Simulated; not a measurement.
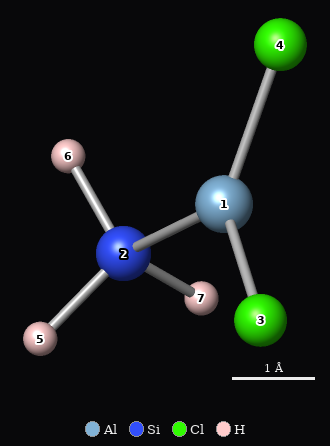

**Figure 1.** The input geometry (ball-and-stick view, seen at a tilt; atoms are numbered from 1 in the order of the input). Sticks mark near contacts.

# Run report: AlSiH$_{3}$Cl$_{2}$, single-point calculation

- system: AlSiH$_{3}$Cl$_{2}$
- method: RKS r2SCAN-D4/def2-TZVPP

The geometry comes from this level: PBE0-D4/def2-TZVP.

**The input**
```yaml
crystal:
  periodic: [false, false, false]
  atoms:
    - {symbol: Al, position_ang: [-0.985407, -0.125597, -0.391508]}
    - {symbol: Si, position_ang: [1.293484, -0.976990, -0.388116]}
    - {symbol: Cl, position_ang: [-1.745929, 0.941381, -2.021191]}
    - {symbol: Cl, position_ang: [-2.282758, -0.453792, 1.214983]}
    - {symbol: H, position_ang: [2.200753, -0.038742, -1.100624]}
    - {symbol: H, position_ang: [1.782637, -1.172356, 1.002157]}
    - {symbol: H, position_ang: [1.323889, -2.289177, -1.090952]}
basis:
  gaussian: {orbitals: def2-TZVPP}
hamiltonian: {xc: r2scan, dispersion: d4}
```

Run on 8 threads of Oxide Virtual Turin-like, 27 GiB of memory available, shared host.

Command:
```bash
dft run in.yaml --threads 8 --pin off --events-out ev --progress --plain --max-ram 19148MiB
```

**Output**
```
Functional definition: r2SCAN
  name "r2SCAN"
  cite "Furness, Kaplan, Ning, Perdew & Sun, J. Phys. Chem. Lett. 11, 8208 (2020) doi:10.1021/acs.jpclett.0c02405"
  cite "Furness, Kaplan, Ning, Perdew & Sun, J. Phys. Chem. Lett. 11, 9248 (2020) doi:10.1021/acs.jpclett.0c03077"
  parent r2scan
  parameter k0 = 0.174
  parameter k1 = 0.065
  parameter a1 = 4.9479
  exchange = r2scan_x(k0 = k0, k1 = k1, a1 = a1)
  correlation = r2scan_c
1322 factors; their error is unknown
mean field evaluation 1: about -39569.2638 eV, gradient 2.3e1 eV
mean field evaluation 2: about -39569.6215 eV, gradient 2.2e1 eV
mean field evaluation 4: about -39570.7250 eV, gradient 1.7e0 eV
mean field evaluation 8: about -39570.7297 eV, gradient 5.5e-2 eV
mean field evaluation 16: about -39570.6955 eV, gradient 5.9e-5 eV
mean field -39570.69554173 eV, -1454.1962391779 hartree, gradient 5.9e-5 eV, S^2 0.000000; 0 other end points of the search recorded, 0 dependent functions left out
reference -39570.69555487 eV, -1454.1962396605 hartree; 32, 32 occupied and 178, 178 virtual orbitals, 1322 factors
Total energy: -39570.73893728 eV, -1454.1978339348 hartree
```

**Key numbers**

```csv
quantity,value
outcome,converged
total energy,−39570.7389 eV
mean-field energy,−39570.6956 eV
dispersion energy,−0.0434 eV
SCF solution under orbital rotations,stable
wall time,1.7 s (CPU time 8.5 s)
peak memory,0.6 GiB
```
